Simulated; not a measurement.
# Electron bands of TiO₂ under strain

Anatase (TiO₂) (space group I4₁/amd, No. 141); a = 3.784 Å and c = 9.515 Å. Computed with LDA (a plane-wave cutoff of 420 eV and 6 × 6 × 6 k-points). Changes of the cell edges count from the unstrained cell. Each panel has its zero at its own valence-band top.

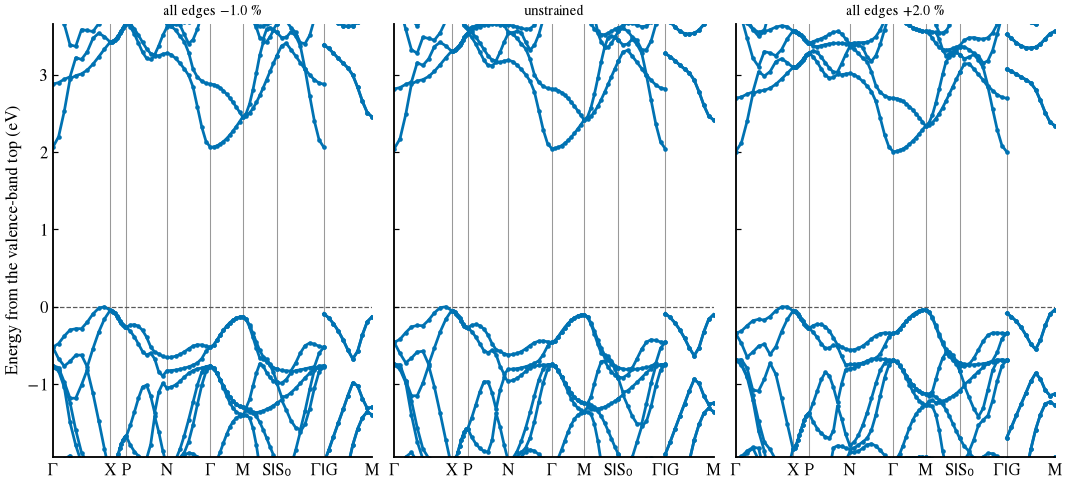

| cell | gap on the path (eV) | smallest vertical gap (eV) | valence top | conduction bottom |
| --- | --- | --- | --- | --- |
| all edges −1.0 % | 2.06 | 2.43 | between X and Γ (about 10 % of the way from X) | Γ |
| unstrained | 2.04 | 2.37 | between X and Γ (about 10 % of the way from X) | Γ |
| all edges +2.0 % | 2.01 | 2.24 | between X and Γ (about 10 % of the way from X) | Γ |

The gap on this path is largest at all edges −1.0 %, 2.06 eV, and smallest at all edges +2.0 %, 2.01 eV. LDA as a rule gives too small a gap, so the measured one is probably larger.

Run times and hardware (SCF and bands, LDA, TiO2, 6 atoms, k-mesh 6×6×6, cutoff 420 eV): 3 runs, 2.4 to 2.8 s each, on 14 threads of Arm Neoverse V2, shared host.
